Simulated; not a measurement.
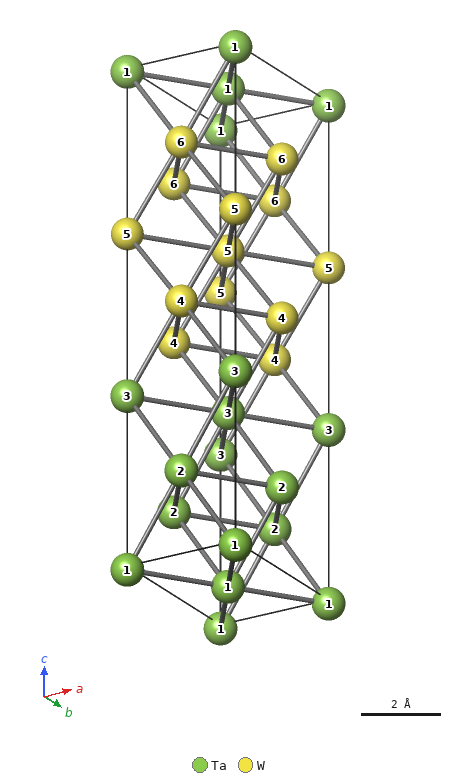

*The structure as given in the input (ball-and-stick view of the cell 2 times as large as that of the calculation, set on its symmetry axes, seen at an oblique angle; atoms are numbered from 1 in the order of the input).*

Single-point calculation, with input and output: TaW

- system: TaW (Cmmm, 6 atoms in the cell)
- method: DFT, LDA, plane waves, PAW, no spin polarisation

The structure derives from an entry of the Crystallography Open Database. Figures and captions count atoms from 1; the log counts them from 0 in places.

**Log**
```
Engine: dft, aarch64-unknown-linux-gnu
Pseudopotentials: kind: paw
Pseudopotential: Ta, paw, valence charge 13, recommended cutoff 420 eV (normal), Ta.paw
Pseudopotential: W, paw, valence charge 14, recommended cutoff 420 eV (normal), W.paw
Functional definition: SPW92
  exchange = slater_x
  correlation = pw_c
Crystal: 6 atoms, lattice volume = 102.517 Å³
Basis set: ecut = 420 eV, 1993 PW (Γ), exchange–correlation on 40×40×192 points (8 copies of the dense FFT grid, shifted against one another)
Bands: 49, of which v1, the nominal top of the filled ones, is band 41 counted from 1 (40 counted from 0)
Symmetry: 1 space group operations
k-points: 396 of 784 (time reversal used)
Non-local potential: Ta, projectors of the file, l = 0: 3, l = 1: 2, l = 2: 2, l = 3: 1
Non-local potential: W, projectors of the file, l = 0: 3, l = 1: 2, l = 2: 2, l = 3: 1
PAW form: soft (Blöchl's): semilocal exchange-correlation on the pseudo side does not see the compensation charge
PAW frozen core: Ta, regenerated for the run's functional, and the local potential with it (the file was generated under x = pbe(κ = 0.804, μ = 0.2195149727645171), c = pbe(β = 0.06672455060314922))
PAW frozen core: W, regenerated for the run's functional, and the local potential with it (the file was generated under x = pbe(κ = 0.804, μ = 0.2195149727645171), c = pbe(β = 0.06672455060314922))
PAW one-centre angular grid: Ta, 590 points (default); XC on 64 Gauss nodes
PAW one-centre angular grid: W, 590 points (default); XC on 64 Gauss nodes
Initial density: superposition of atomic densities (neutral atoms: chi_scale 0, normalization atom), corrected by the library's trained network
Initial wavefunctions: pseudopotential atomic-orbital guess
Functional: x = slater, c = lda
SCF iter   1: F=—  HF=-59437.527661 eV  |F-HF|=—  |Δ(HF+E_count)|=         —  Δρ=1.25e-2  dr2=4.04e0  ethr=1.77e-3  ⟨swp⟩=4.3  Hψ=71259  notcnv=0  defer=2
preconditioner: auto → Kerker (q_TF=auto, 2.623 Å⁻¹)  [metal: Δε(μ)=0.007 eV  Ē_g=4.721 eV  σ=0.100 eV  W_gap=0.04  n_scr=30 (ndim 8)  ℏωp=21.1 eV  f_vac=0.000  D(μ)=4.30/eV (n_scr^D=42)]
SCF iter   2: F=—  HF=-59437.431401 eV  |F-HF|=—  |Δ(HF+E_count)|=   9.63e-2  Δρ=5.50e-3  dr2=6.80e-1  ethr=1.77e-3  ⟨swp⟩=1.0  Hψ=22643  notcnv=0  defer=10
SCF iter   3: F=—  HF=-59437.408232 eV  |F-HF|=—  |Δ(HF+E_count)|=   2.32e-2  Δρ=1.82e-3  dr2=3.15e-2  ethr=8.39e-4  ⟨swp⟩=1.2  Hψ=18432  notcnv=0  defer=54
SCF iter   4: F=—  HF=-59437.406135 eV  |F-HF|=—  |Δ(HF+E_count)|=   2.10e-3  Δρ=4.97e-4  dr2=1.25e-3  ethr=3.89e-5  ⟨swp⟩=1.0  Hψ=18318  notcnv=0  defer=54
SCF iter   5: F=—  HF=-59437.406059 eV  |F-HF|=—  |Δ(HF+E_count)|=   7.60e-5  Δρ=1.67e-4  dr2=5.64e-5  ethr=1.55e-6  ⟨swp⟩=2.0  Hψ=23414  notcnv=0  defer=54
SCF iter   6: F=—  HF=-59437.406053 eV  |F-HF|=—  |Δ(HF+E_count)|=   6.41e-6  Δρ=4.41e-5  dr2=9.20e-6  ethr=6.97e-8  ⟨swp⟩=2.0  Hψ=25974  notcnv=0  defer=865
SCF iter   7: F=—  HF=-59437.406052 eV  |F-HF|=—  |Δ(HF+E_count)|=   6.05e-7  Δρ=1.75e-5  dr2=1.26e-6  ethr=1.14e-8  ⟨swp⟩=2.0  Hψ=23352  notcnv=0  defer=865
SCF iter   8: F=-59437.406052 eV  HF=-59437.406052 eV  |F-HF|=3.32e-8  |Δ(HF+E_count)|=   1.22e-7  Δρ=4.30e-6  dr2=4.30e-8  ethr=1.23e-10  ⟨swp⟩=9.9  Hψ=83125  notcnv=0
SCF 1 converged in 8 iterations: F = -59437.406052 eV  dr2 = 4.30e-8
  greatest PAW one-centre occupation: 1.000 electrons in one spin orbital (limit 2), on the Ta atom at site 1 (counted from 0), in its partial waves of l = 0
SCF converged after 8 iterations
Free energy (F): -59437.406052 eV
Harris-Foulkes:  -59437.406052 eV  (|F-HF|=3.32e-8)
Internal energy: -59437.384112 eV  (E = F + TS)
E sigma→0 (E₀):  -59437.395082 eV
Entropy (-TS):   -0.021940 eV (-3.657 meV/atom)
Fermi energy:    19.796869 eV
--- Per-component energies (eV) ---
  E_band       = -612.142054
  E_kinetic    = 2446.629792
  E_local      = -3822.374828  (includes V_loc(G=0)·N_el)
  E_nonlocal   = 81.439397
  E_hartree    = 1377.059821
  E_xc         = -1444.219726
  E_vxc        = -1327.261954  (∫ρ·V_xc dr)
  E_paw        = -49375.534962  (= ΣΔE_a)
  E_vpaw       = -744.690362  (= ΣTr[D̂ρ^β])
  E_aug_tail   = 0.000230  (compensation charges beyond the density's cutoff)
  E_ewald      = -8702.010003
  E_core_change = 1.626167  (= ΣΔE_core)
  E_smearing   = -0.021940  (= −TS)
  E_closure    = -0.000000  (closes the sum)
  Σ components = -59437.406052   (vs F -59437.406052, Δ=0.00e0)
--- Forces (eV/Å), atoms counted from 1 ---
  atom   1  Ta    -0.00000000     0.00000001    -0.07499191
  atom   2  Ta     0.00000001    -0.00000001    -0.00000032
  atom   3  Ta     0.00000001    -0.00000001     0.07499151
  atom   4  W     -0.00000001     0.00000001     0.05176862
  atom   5  W     -0.00000000     0.00000000    -0.00000019
  atom   6  W     -0.00000002    -0.00000001    -0.05176875
  max |Σ_I F_I| component: 1.04e-6 eV/Å
--- Stress (GPa, compression-positive) ---
      -13.062515       0.002837      -0.000000
        0.002837     -13.064521       0.000000
       -0.000000       0.000000     -12.953387
  P = ⅓ Tr σ = -13.0268 GPa (-130.268 kbar)
--- Band table (eV; the first three rows and the last of 396) ---
  k-point 0: bands = ["-54.0572", "-53.8577", "-53.8451", "-47.2547", "-47.2380", "-47.1616", "-18.6750", "-18.1394", "-18.0810", "-17.8155", "-17.7974", "-17.7546", "-17.6965", "-17.6269", "-17.6268", "-14.2100", "-13.8477", "-13.4457", "-13.4219", "-13.3642", "-13.2168", "-13.1605", "-13.1605", "-13.0941", "11.0979", "12.4473", "12.6277", "14.1222", "14.5211", "15.0257", "16.9076", "17.6982", "18.3597", "18.9450", "18.9626", "19.0287", "19.0353", "19.3164", "19.3812", "19.5859", "19.8606", "20.0508", "20.7042", "21.2026", "21.4951", "21.6632", "21.7147", "22.0638", "22.0869"]
  k-point 1: bands = ["-54.0572", "-53.8577", "-53.8451", "-47.2547", "-47.2380", "-47.1616", "-18.6750", "-18.1395", "-18.0810", "-17.8155", "-17.7974", "-17.7546", "-17.6965", "-17.6269", "-17.6268", "-14.2102", "-13.8474", "-13.4457", "-13.4220", "-13.3642", "-13.2168", "-13.1605", "-13.1605", "-13.0941", "11.1386", "12.1038", "13.0747", "13.9980", "14.4581", "15.0531", "16.9086", "17.6860", "18.4179", "18.8451", "18.9038", "18.9448", "19.0473", "19.3996", "19.4522", "19.7922", "19.8925", "20.0326", "20.5558", "20.9509", "21.6814", "21.7366", "21.8275", "22.0869", "22.1024"]
  k-point 2: bands = ["-54.0572", "-53.8577", "-53.8451", "-47.2547", "-47.2380", "-47.1616", "-18.6750", "-18.1395", "-18.0810", "-17.8155", "-17.7974", "-17.7545", "-17.6965", "-17.6269", "-17.6268", "-14.2104", "-13.8471", "-13.4457", "-13.4221", "-13.3642", "-13.2168", "-13.1605", "-13.1605", "-13.0941", "11.1890", "11.9222", "13.5772", "13.6298", "14.4191", "15.0736", "16.9097", "17.6744", "18.5037", "18.7295", "18.8615", "18.9084", "19.0598", "19.3836", "19.5128", "19.9165", "20.0120", "20.2265", "20.4490", "20.5297", "21.7010", "21.7528", "22.0870", "22.1309", "22.3258"]
  k-point 395: bands = ["-53.9677", "-53.7730", "-53.7652", "-47.1232", "-47.1132", "-47.0439", "-18.7584", "-18.4972", "-18.4522", "-18.4212", "-18.4033", "-18.1503", "-18.0295", "-17.9767", "-17.7186", "-14.4121", "-14.3296", "-14.1786", "-13.9326", "-13.8786", "-13.8331", "-13.6668", "-13.6413", "-13.3395", "14.4785", "14.8452", "14.9483", "15.2371", "15.7214", "15.7421", "16.3502", "16.3662", "17.0318", "17.2164", "17.2949", "18.2610", "19.9696", "20.2502", "20.3644", "20.4408", "20.6379", "20.9125", "22.0815", "22.4261", "24.0190", "24.2857", "24.5353", "24.6624", "24.7685"]
```

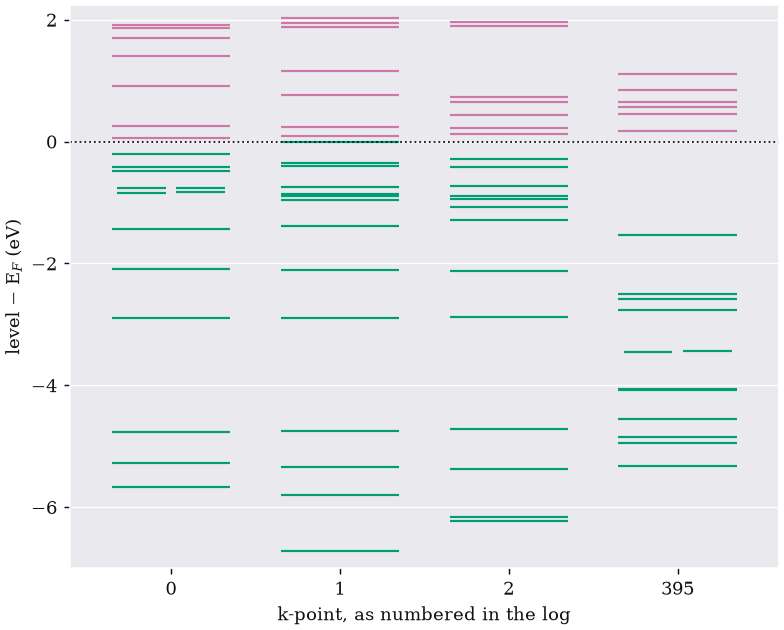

*Kohn–Sham levels near the Fermi level (dotted) at the few k-points that the log prints; levels within 0.02 eV of each other stand side by side.*

The system is metallic on the full mesh.

This output came from the following input.

**Input file**
```yaml
crystal:
  lattice:
    - [-0.9493622793, -2.6488886278, 0.0]
    - [2.8138502415, 0.0121044648, 0.0]
    - [0.0, 0.0, 13.7753550242]
  atoms:
    - { symbol: Ta, position: [0.0, 0.0, -0.0076992094] }
    - { symbol: Ta, position: [0.5, 0.5, 0.1666666667] }
    - { symbol: Ta, position: [1.0, 1.0, 0.3410325428] }
    - { symbol: W, position: [0.5, 0.5, 0.5070716319] }
    - { symbol: W, position: [1.0, 1.0, 0.6666666667] }
    - { symbol: W, position: [0.5, 0.5, 0.8262617014] }
  symmetry: { detect: false }
basis:
  ecutwfc: 420
  xc_grid: 2
kpoints:
  mp_grid: { grid: [14, 14, 4] }
hamiltonian:
  xc: lda
scf:
  occupations: { method: gaussian, width: 0.1 }
output:
  forces: true
  eigenvalues: true
  stress: true
```

Launch command:
```bash
dft run input.yaml --threads 2 --pin off --max-ram 5120MiB --backend cpu --events-out ev --progress --plain --runs-dir out
```

**Summary**

```tsv
quantity	value
outcome	converged
space group (tolerance 0.01 Å)	Cmmm (65)
electrons treated	81
free energy	−59437.4061 eV
Fermi energy	19.797 eV
gap on the k-point mesh	none (metallic)
pressure	−13.03 GPa
largest force (length of the vector)	0.075 eV/Å
hardware	2 threads of Arm Neoverse V1, 24 GiB of memory available, shared host
wall time	94 s (CPU time 3.1 min)
peak memory	1.4 GiB
```

**Remarks**

Settings chosen away from the usual ones: basis.xc_grid set to 2; crystal.symmetry set to {"detect": false}; hamiltonian.xc set to lda (from pbe). Spin–orbit coupling is left out, which matters for Ta and W. The cell is under a tension of 13.0 GPa at this level, so it is not at its equilibrium volume.
